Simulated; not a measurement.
**BN: geometry relaxation (part 1 of 2)**

The run: geometry relaxation of BN (R3m, 2 atoms in the cell). Method and program: DFT LDA, scalar-relativistic, plane waves, PAW, no spin polarisation.

The structure derives from a Materials Project entry. It belongs to a series of runs on one base structure; here: relaxed at 22 GPa. Figures and captions count atoms from 1; the log counts them from 0 in places.

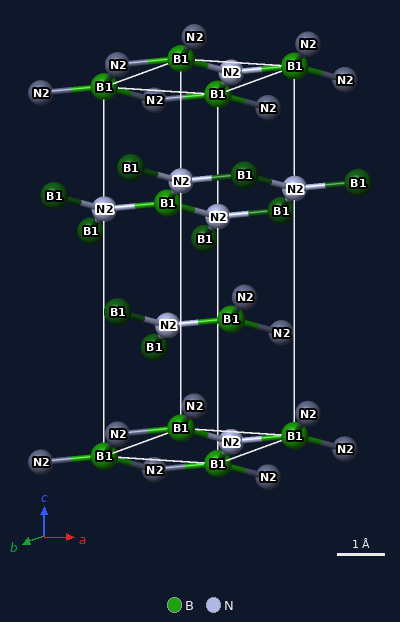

The structure as given in the input (ball-and-stick view of the cell 3 times as large as that of the calculation, set on its symmetry axes, seen at an oblique angle; neighbours outside the cell are drawn fainter; atoms are numbered from 1 in the order of the input).

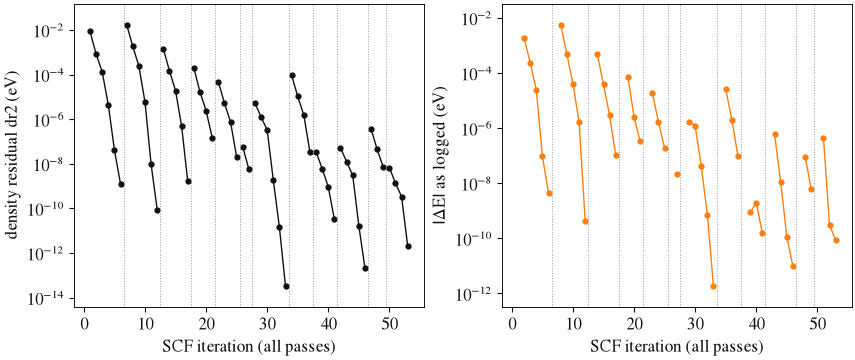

Convergence of the self-consistent field: density residual dr2 and size of the energy change against the SCF iteration. The dotted lines part the SCF passes of the relaxation: geometry steps, rejected trials and re-solves on a re-selected basis. The 12 passes take 2 to 6 iterations each, 53 in all.

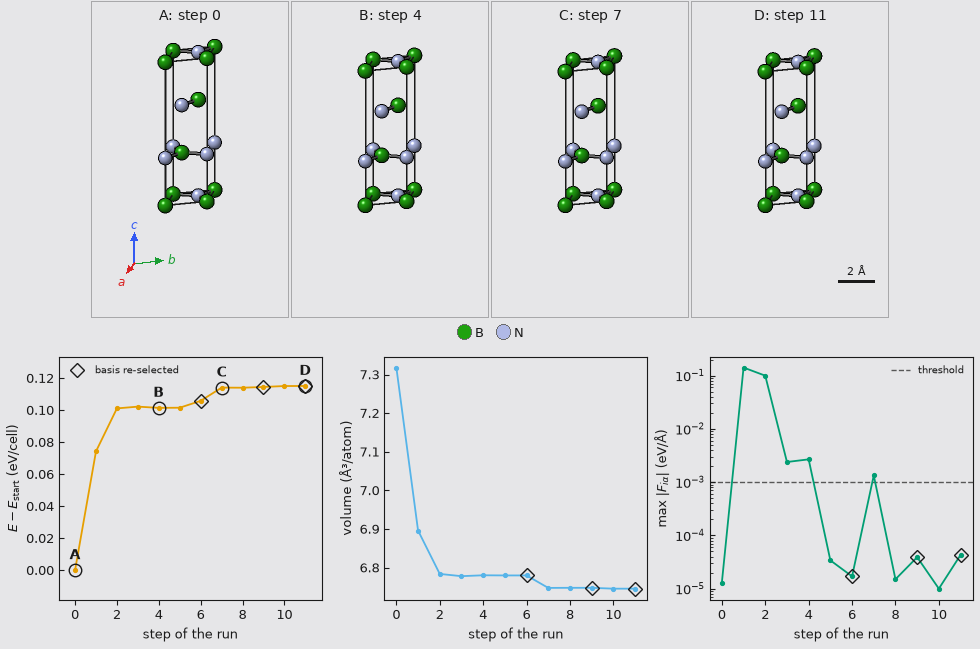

Frames of the relaxation (ball-and-stick view of the cell 3 times as large as that of the calculation, set on its symmetry axes, seen slightly off an axis) above the curves, on which the letters mark them (the first geometry is step 0 here and step 1 in the log).

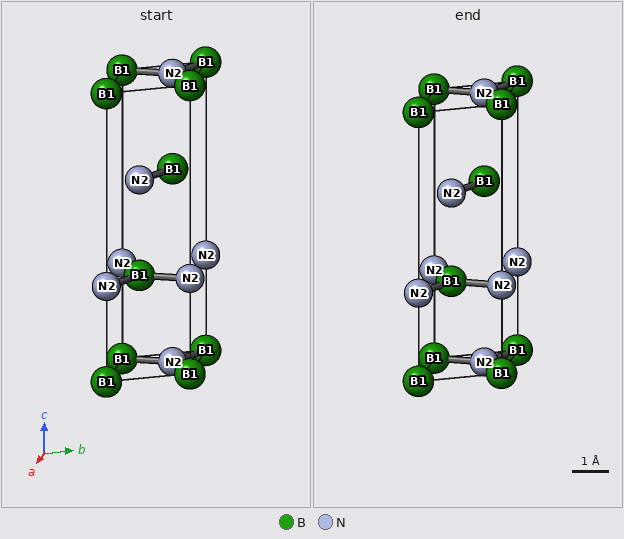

Before (left) and after (right) the relaxation, at one scale (ball-and-stick view of the cell 3 times as large as that of the calculation, set on its symmetry axes, seen slightly off an axis). The largest moves relative to the cell, 0.012 Å, are those of B1 and N2. By element the largest moves are N 0.012 Å, B 0.012 Å. Cell: a = b 2.470 → 2.455 Å (−0.6 %), c 8.313 → 7.754 Å (−6.7 %). Volume −7.8 %. Among the contacts that change: B1–N2 1.426 → 1.418 Å. The space group stays R3m (No. 160). The energy rises by 0.115 eV per cell of the calculation in 8 geometry steps. With the target pressure of 22 GPa, the enthalpy E + pV changes by −42.2 meV per cell of the calculation. Pressure: 10.99 GPa at the start and 21.99 GPa at the end. 2 further SCFs at an unchanged geometry re-selected the plane-wave basis for the new cell. The energy change given includes the shifts at the re-selections in mid-walk, which come without any move. A last SCF at the same geometry on a re-selected plane-wave basis shifts the energy by +0.0 meV per cell of the calculation. (Atoms are counted from 1 in the order of the input.)

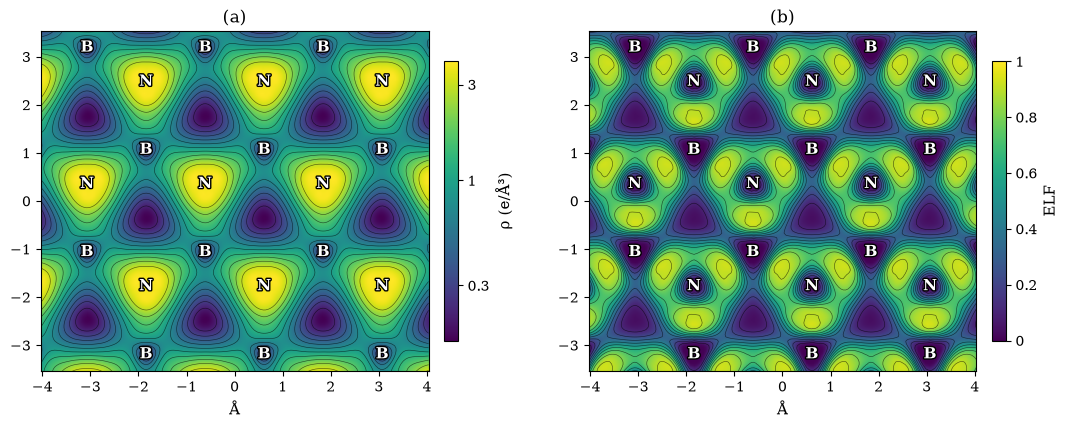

(a) valence pseudo-density; (b) electron localisation function on the (001) plane of the conventional cell. The section cuts through B and N sites. Away from the nuclei the density in this plane falls to 0.16 e/Å³ at its lowest. The fields are those of the smooth PAW valence density.

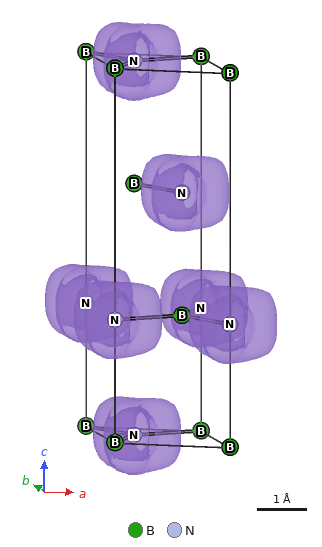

Isosurface of the ELF at 0.75 (purple), seen slightly off an axis. Core shells and regions of very low density are left out. Sticks mark near contacts. The outline is the cell set on symmetry axes. Profiles from the grid: B–N (1.42 Å): the ELF peaks at about 0.95 between the atoms (a shared but strongly polarised pair).

The input and output of the run follow.

Input
```yaml
crystal:
  lattice:
    - [2.4582966558, 0.0024317807, -0.236343788]
    - [-1.2198985138, 2.1342611755, 0.2363548145]
    - [-0.9673092518, -0.8666011761, 2.8327501079]
  atoms:
    - { symbol: B, position: [0.9930450853, 0.9924272927, -0.003141622] }
    - { symbol: "N", position: [0.6551039147, 0.3234567073, 0.989946622] }
basis:
  ecutwfc: 420
kpoints:
  mp_grid: { grid: [12, 12, 12] }
hamiltonian:
  xc: lda
scf:
  occupations: { method: fixed }
output:
  forces: true
  stress: true
  eigenvalues: true
  write_density: true
  write_potential: true
  elf: true
  volumetric_format: npy
relax:
  adjacent_minimum: "off"
  f_tol: 0.001
  max_steps: 60
  cell: { stress_tol: 0.02, p_target: 22.0 }
```

Launched with:
```bash
dft run input.yaml --threads 1 --pin off --max-ram 3072MiB --backend cpu --events-out ev --progress --plain --runs-dir out
```

Log
```
Engine: dft, x86_64-unknown-linux-gnu
Pseudopotentials: kind: paw
Pseudopotential: B, paw, valence charge 3, recommended cutoff 420 eV (normal), B.paw
Pseudopotential: N, paw, valence charge 5, recommended cutoff 420 eV (normal), N.paw
Functional definition: SPW92
  exchange = slater_x
  correlation = pw_c
Crystal: 2 atoms, lattice volume = 14.636 Å³
Basis set: ecut = 420 eV, 285 PW (Γ)
Bands: 8, of which v1, the nominal top of the filled ones, is band 4 counted from 1 (3 counted from 0)
Symmetry: 6 space group operations
Space group: R3m (ITA 160), of the structure as read, at distance tolerance 2.4e-5 Å
k-points: 189 of 1728 (time reversal used)
Non-local potential: B, projectors of the file, l = 0: 2, l = 1: 2, l = 2: 1
Non-local potential: N, projectors of the file, l = 0: 2, l = 1: 2, l = 2: 1
PAW form: soft (Blöchl's): semilocal exchange-correlation on the pseudo side does not see the compensation charge
PAW frozen core: B, regenerated for the run's functional, and the local potential with it (the file was generated under x = pbe(κ = 0.804, μ = 0.2195149727645171), c = pbe(β = 0.06672455060314922))
PAW frozen core: N, regenerated for the run's functional, and the local potential with it (the file was generated under x = pbe(κ = 0.804, μ = 0.2195149727645171), c = pbe(β = 0.06672455060314922))
PAW one-centre angular grid: B, 110 points (default); XC on 64 Gauss nodes
PAW one-centre angular grid: N, 110 points (default); XC on 64 Gauss nodes
Initial density: superposition of atomic densities (neutral atoms: chi_scale 0, normalization atom), corrected by the library's trained network
Initial wavefunctions: pseudopotential atomic-orbital guess
Functional: x = slater, c = lda
SCF iter   1: F=—  HF=-526.280986 eV  |F-HF|=—  |Δ(HF+E_count)|=         —  Δρ=8.76e-3  dr2=8.67e-3  ethr=1.77e-3  ⟨swp⟩=4.0  Hψ=8417  notcnv=0  defer=354
preconditioner: auto → none  [insulator: Δε(μ)=3.475 eV  Ē_g=19.475 eV  n_scr=2 (ndim 8)  ℏωp=27.5 eV  f_vac=0.000  ε∞_Penn≈3.0]
SCF iter   2: F=—  HF=-526.279073 eV  |F-HF|=—  |Δ(HF+E_count)|=   1.91e-3  Δρ=3.75e-3  dr2=8.43e-4  ethr=1.08e-4  ⟨swp⟩=2.3  Hψ=3530  notcnv=0  defer=373
SCF iter   3: F=—  HF=-526.278837 eV  |F-HF|=—  |Δ(HF+E_count)|=   2.37e-4  Δρ=1.57e-3  dr2=1.31e-4  ethr=1.05e-5  ⟨swp⟩=2.5  Hψ=2532  notcnv=0  defer=373
SCF iter   4: F=—  HF=-526.278812 eV  |F-HF|=—  |Δ(HF+E_count)|=   2.48e-5  Δρ=2.87e-4  dr2=4.42e-6  ethr=1.64e-6  ⟨swp⟩=1.0  Hψ=1512  notcnv=0  defer=35
SCF iter   5: F=—  HF=-526.278812 eV  |F-HF|=—  |Δ(HF+E_count)|=   9.51e-8  Δρ=2.66e-5  dr2=4.13e-8  ethr=5.52e-8  ⟨swp⟩=1.9  Hψ=2118  notcnv=0
SCF iter   6: F=-526.278812 eV  HF=-526.278812 eV  |F-HF|=6.89e-10  |Δ(HF+E_count)|=   4.31e-9  Δρ=4.17e-6  dr2=1.24e-9  ethr=5.16e-10  ⟨swp⟩=6.3  Hψ=9803  notcnv=0
SCF 1 converged in 6 iterations: F = -526.278812 eV  dr2 = 1.24e-9
  greatest PAW one-centre occupation: 0.796 electrons in one spin orbital (limit 2), on the N atom at site 1 (counted from 0), in its partial waves of l = 0
relax step   1: F+E_penalty+E_count = -526.27881165 eV  Δ(F+E_penalty+E_count) = +0.000e0 eV  max|allowed force component| = 1.312e-5 eV/Å  Δτ_max = 0.0000 Å  P = +10.994 GPa  Ω = 14.636 Å³  (6 SCF iters, dr2 threshold 1.00e-7 eV, accepted)
Crystal: 2 atoms, lattice volume = 13.792 Å³
Basis set: ecut = 420 eV, 261 PW (Γ)
Initial density: handed on by an earlier stage of this run
Initial wavefunctions: those handed on with the density
iter 1 solved again at ethr=2.09e-4 eV; its pass at ethr=3.10e-3 eV (dr2=1.67e-2 eV) is discarded
SCF iter   1: F=—  HF=-526.210835 eV  |F-HF|=—  |Δ(HF+E_count)|=         —  Δρ=1.09e-2  dr2=1.76e-2  ethr=2.09e-4  ⟨swp⟩=1.0  Hψ=12107  notcnv=0  defer=47
preconditioner: auto → none  [insulator: Δε(μ)=3.452 eV  Ē_g=19.953 eV  n_scr=2 (ndim 8)  ℏωp=28.3 eV  f_vac=0.000  ε∞_Penn≈3.0]
SCF iter   2: F=—  HF=-526.205099 eV  |F-HF|=—  |Δ(HF+E_count)|=   5.74e-3  Δρ=4.56e-3  dr2=1.85e-3  ethr=2.09e-4  ⟨swp⟩=2.5  Hψ=2490  notcnv=0  defer=374
SCF iter   3: F=—  HF=-526.204604 eV  |F-HF|=—  |Δ(HF+E_count)|=   4.94e-4  Δρ=1.45e-3  dr2=2.41e-4  ethr=2.32e-5  ⟨swp⟩=2.6  Hψ=2579  notcnv=0  defer=374
SCF iter   4: F=—  HF=-526.204565 eV  |F-HF|=—  |Δ(HF+E_count)|=   3.98e-5  Δρ=3.47e-4  dr2=5.85e-6  ethr=3.02e-6  ⟨swp⟩=2.9  Hψ=2480  notcnv=0  defer=370
SCF iter   5: F=—  HF=-526.204566 eV  |F-HF|=—  |Δ(HF+E_count)|=   1.69e-6  Δρ=1.29e-5  dr2=9.56e-9  ethr=2.50e-9  ⟨swp⟩=7.9  Hψ=10683  notcnv=0
SCF iter   6: F=-526.204566 eV  HF=-526.204566 eV  |F-HF|=6.71e-12  |Δ(HF+E_count)|=  4.35e-10  Δρ=1.58e-6  dr2=8.69e-11  ethr=1.20e-10  ⟨swp⟩=4.6  Hψ=6887  notcnv=0
SCF 2 converged in 6 iterations: F = -526.204566 eV  dr2 = 8.69e-11
  greatest PAW one-centre occupation: 0.798 electrons in one spin orbital (limit 2), on the N atom at site 1 (counted from 0), in its partial waves of l = 0
relax step   2: F+E_penalty+E_count = -526.20456620 eV  Δ(F+E_penalty+E_count) = +7.425e-2 eV  max|allowed force component| = 1.413e-1 eV/Å  Δτ_max = 0.0001 Å  P = +19.634 GPa  Ω = 13.792 Å³  energy of the carried Pulay correction = +5.680e-3 eV  (6 SCF iters, dr2 threshold 2.00e-7 eV, accepted)
Crystal: 2 atoms, lattice volume = 13.567 Å³
Basis set: ecut = 420 eV, 249 PW (Γ)
iter 1 solved again at ethr=1.76e-5 eV; its pass at ethr=3.10e-3 eV (dr2=1.41e-3 eV) is discarded
SCF iter   1: F=—  HF=-526.178233 eV  |F-HF|=—  |Δ(HF+E_count)|=         —  Δρ=3.22e-3  dr2=1.47e-3  ethr=1.76e-5  ⟨swp⟩=1.1  Hψ=11018  notcnv=0  defer=361
preconditioner: auto → none  [insulator: Δε(μ)=3.340 eV  Ē_g=20.023 eV  n_scr=2 (ndim 8)  ℏωp=28.5 eV  f_vac=0.000  ε∞_Penn≈3.0]
SCF iter   2: F=—  HF=-526.177757 eV  |F-HF|=—  |Δ(HF+E_count)|=   4.76e-4  Δρ=1.31e-3  dr2=1.49e-4  ethr=1.76e-5  ⟨swp⟩=2.4  Hψ=2467  notcnv=0  defer=374
SCF iter   3: F=—  HF=-526.177718 eV  |F-HF|=—  |Δ(HF+E_count)|=   3.85e-5  Δρ=4.20e-4  dr2=1.92e-5  ethr=1.86e-6  ⟨swp⟩=2.7  Hψ=2396  notcnv=0  defer=257
SCF iter   4: F=—  HF=-526.177715 eV  |F-HF|=—  |Δ(HF+E_count)|=   2.87e-6  Δρ=1.01e-4  dr2=4.79e-7  ethr=2.40e-7  ⟨swp⟩=2.0  Hψ=2193  notcnv=0  defer=338
SCF iter   5: F=-526.177716 eV  HF=-526.177716 eV  |F-HF|=6.40e-11  |Δ(HF+E_count)|=   1.02e-7  Δρ=5.76e-6  dr2=1.63e-9  ethr=2.50e-9  ⟨swp⟩=9.1  Hψ=10562  notcnv=0
SCF 3 converged in 5 iterations: F = -526.177716 eV  dr2 = 1.63e-9
  greatest PAW one-centre occupation: 0.799 electrons in one spin orbital (limit 2), on the N atom at site 1 (counted from 0), in its partial waves of l = 0
relax step   3: F+E_penalty+E_count = -526.17771558 eV  Δ(F+E_penalty+E_count) = +2.685e-2 eV  max|allowed force component| = 9.946e-2 eV/Å  Δτ_max = 0.0052 Å  P = +22.420 GPa  Ω = 13.567 Å³  energy of the carried Pulay correction = +7.231e-3 eV  (5 SCF iters, dr2 threshold 2.00e-7 eV, accepted)
Crystal: 2 atoms, lattice volume = 13.556 Å³
iter 1 solved again at ethr=2.24e-6 eV; its pass at ethr=3.10e-3 eV (dr2=1.79e-4 eV) is discarded
SCF iter   1: F=—  HF=-526.176689 eV  |F-HF|=—  |Δ(HF+E_count)|=         —  Δρ=1.53e-3  dr2=1.97e-4  ethr=2.24e-6  ⟨swp⟩=2.0  Hψ=11075  notcnv=0  defer=370
preconditioner: auto → none  [insulator: Δε(μ)=3.315 eV  Ē_g=19.967 eV  n_scr=2 (ndim 8)  ℏωp=28.5 eV  f_vac=0.000  ε∞_Penn≈3.0]
SCF iter   2: F=—  HF=-526.176616 eV  |F-HF|=—  |Δ(HF+E_count)|=   7.27e-5  Δρ=5.37e-4  dr2=1.67e-5  ethr=2.24e-6  ⟨swp⟩=2.5  Hψ=2250  notcnv=0  defer=372
SCF iter   3: F=—  HF=-526.176613 eV  |F-HF|=—  |Δ(HF+E_count)|=   2.56e-6  Δρ=1.88e-4  dr2=2.44e-6  ethr=2.09e-7  ⟨swp⟩=2.6  Hψ=2343  notcnv=0  defer=378
SCF iter   4: F=-526.176613 eV  HF=-526.176613 eV  |F-HF|=3.43e-8  |Δ(HF+E_count)|=   3.30e-7  Δρ=5.92e-5  dr2=1.49e-7  ethr=2.50e-9  ⟨swp⟩=9.0  Hψ=11715  notcnv=0
SCF 4 converged in 4 iterations: F = -526.176613 eV  dr2 = 1.49e-7
relax step   4: F+E_penalty+E_count = -526.17661299 eV  Δ(F+E_penalty+E_count) = +1.103e-3 eV  max|allowed force component| = 2.385e-3 eV/Å  Δτ_max = 0.0073 Å  P = +20.925 GPa  Ω = 13.556 Å³  energy of the carried Pulay correction = +7.375e-3 eV  (4 SCF iters, dr2 threshold 2.00e-7 eV, accepted)
Crystal: 2 atoms, lattice volume = 13.560 Å³
iter 1 solved again at ethr=4.73e-7 eV; its pass at ethr=3.10e-3 eV (dr2=3.79e-5 eV) is discarded
SCF iter   1: F=—  HF=-526.177413 eV  |F-HF|=—  |Δ(HF+E_count)|=         —  Δρ=7.76e-4  dr2=4.85e-5  ethr=4.73e-7  ⟨swp⟩=2.0  Hψ=11060  notcnv=0  defer=372
preconditioner: auto → none  [insulator: Δε(μ)=3.343 eV  Ē_g=20.000 eV  n_scr=2 (ndim 8)  ℏωp=28.5 eV  f_vac=0.000  ε∞_Penn≈3.0]
SCF iter   2: F=—  HF=-526.177395 eV  |F-HF|=—  |Δ(HF+E_count)|=   1.86e-5  Δρ=2.98e-4  dr2=5.34e-6  ethr=4.73e-7  ⟨swp⟩=2.3  Hψ=2109  notcnv=0  defer=374
SCF iter   3: F=—  HF=-526.177393 eV  |F-HF|=—  |Δ(HF+E_count)|=   1.68e-6  Δρ=1.09e-4  dr2=7.60e-7  ethr=6.67e-8  ⟨swp⟩=2.6  Hψ=2401  notcnv=0  defer=374
SCF iter   4: F=-526.177393 eV  HF=-526.177393 eV  |F-HF|=3.15e-11  |Δ(HF+E_count)|=   1.91e-7  Δρ=2.04e-5  dr2=2.01e-8  ethr=2.50e-9  ⟨swp⟩=9.8  Hψ=10907  notcnv=0
SCF 5 converged in 4 iterations: F = -526.177393 eV  dr2 = 2.01e-8
relax step   5: F+E_penalty+E_count = -526.17739282 eV  Δ(F+E_penalty+E_count) = -7.798e-4 eV  max|allowed force component| = 2.674e-3 eV/Å  Δτ_max = 0.0009 Å  P = +22.030 GPa  Ω = 13.560 Å³  energy of the carried Pulay correction = +7.294e-3 eV  (4 SCF iters, dr2 threshold 2.00e-7 eV, accepted)
Crystal: 2 atoms, lattice volume = 13.559 Å³
iter 1 solved again at ethr=5.96e-10 eV; its pass at ethr=3.10e-3 eV (dr2=4.77e-8 eV) is discarded
SCF iter   1: F=—  HF=-526.177291 eV  |F-HF|=—  |Δ(HF+E_count)|=         —  Δρ=2.58e-5  dr2=5.81e-8  ethr=5.96e-10  ⟨swp⟩=2.2  Hψ=10732  notcnv=0
preconditioner: auto → none  [insulator: Δε(μ)=3.338 eV  Ē_g=19.997 eV  n_scr=2 (ndim 8)  ℏωp=28.5 eV  f_vac=0.000  ε∞_Penn≈3.0]
SCF iter   2: F=-526.177291 eV  HF=-526.177291 eV  |F-HF|=2.13e-9  |Δ(HF+E_count)|=   2.14e-8  Δρ=9.00e-6  dr2=5.72e-9  ethr=1.31e-10  ⟨swp⟩=6.1  Hψ=10125  notcnv=0
SCF 6 converged in 2 iterations: F = -526.177291 eV  dr2 = 5.72e-9
relax step   6: F+E_penalty+E_count = -526.17729078 eV  Δ(F+E_penalty+E_count) = +1.020e-4 eV  max|allowed force component| = 3.360e-5 eV/Å  Δτ_max = 0.0001 Å  P = +22.000 GPa  Ω = 13.559 Å³  energy of the carried Pulay correction = +7.302e-3 eV  (2 SCF iters, dr2 threshold 1.05e-8 eV, accepted)
Initial wavefunctions: pseudopotential atomic-orbital guess (no wavefunctions were taken with the density)
iter 1 solved again at ethr=9.80e-8 eV; its pass at ethr=3.10e-3 eV (dr2=7.84e-6 eV) is discarded
```

The LDA cell relaxation behind this (2 atoms in its input) took 36 s of wall time on one thread of Intel Xeon Platinum 8259CL (Skylake/Cascade Lake), with a peak memory of 0.37 GiB. The host was shared with other jobs. The program was a development build.
